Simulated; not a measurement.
# Computed EPR of an interstitial H atom in ZnS

Density-functional theory (PBE) gave the hyperfine couplings of this centre in ZnS (spin 1/2), and a spin Hamiltonian with them the powder spectrum at 9.7 GHz, with a chosen line width of 0.3 mT. Nothing here is fitted to an experiment.

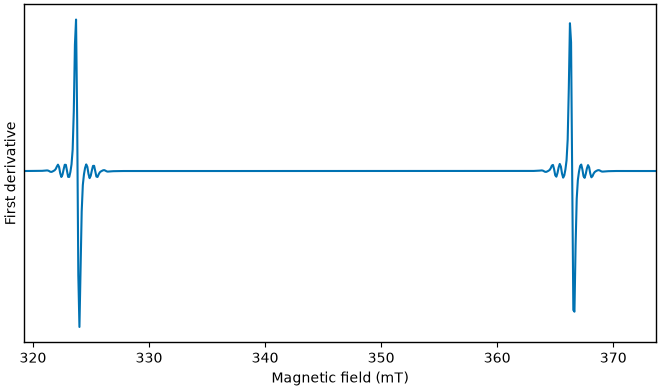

| nucleus | number | distance from the H atom (Å) | abundance (%) | A_iso (MHz) | principal values (MHz) |
| --- | --- | --- | --- | --- | --- |
| ¹H | 1 | 0.00 | 99.99 | 1188.7 | 1188.6, 1188.6, 1188.8 |
| ³³S | 3 | 2.35 | 0.76 | 47.5 | 44.1, 44.1, 54.1 |
| ³³S | 1 | 2.36 | 0.76 | 46.1 | 42.9, 42.9, 52.6 |
| ⁶⁷Zn | 3 | 2.70 | 4.1 | 17.3 | 16.8, 17.4, 17.6 |
| ⁶⁷Zn | 3 | 2.71 | 4.1 | 16.9 | 16.5, 17.0, 17.3 |

The strongest coupling in the table to an abundant isotope is that of the ¹H nucleus: 1189 MHz or 42.5 mT. By itself it splits the signal into 2 lines. With r²SCAN the isotropic part of this coupling is 1288.7 in place of 1188.7 MHz, so it depends on the functional. Without any nuclei the signal would lie at 346.5 mT (g = 2.0004). The g shifts come from orbital moments inside spheres around the atoms. The cell has 17 atoms, which puts neighbouring centres 7.6 Å apart. That is far more crowded than in a dilute crystal. Atoms that lie as near to a neighbouring centre as to this one are left out.

Measured cost of this study's runs, whether or not they are used above (Zn8HS8, 17 atoms, k-mesh 2×2×2), on shared hosts:

| program | run | level | cutoff | hardware | runs | wall time |
| --- | --- | --- | --- | --- | --- | --- |
| unnamed code | relaxation of atoms and fields at the nuclei | PBE, spin-polarised | 420 eV | 3 threads of Intel Xeon at 2.80GHz (Skylake/Cascade Lake) | 1 | 40 s |
| unnamed code | SCF and fields at the nuclei | PBE, spin-polarised | 420 eV | 3 threads of Intel Xeon at 2.80GHz (Skylake/Cascade Lake) | 1 | 25 s |
| unnamed code | SCF and fields at the nuclei | r2SCAN, spin-polarised | 500 eV | 3 threads of Intel Xeon at 2.80GHz (Skylake/Cascade Lake) | 2 | 49 to 50 s each |
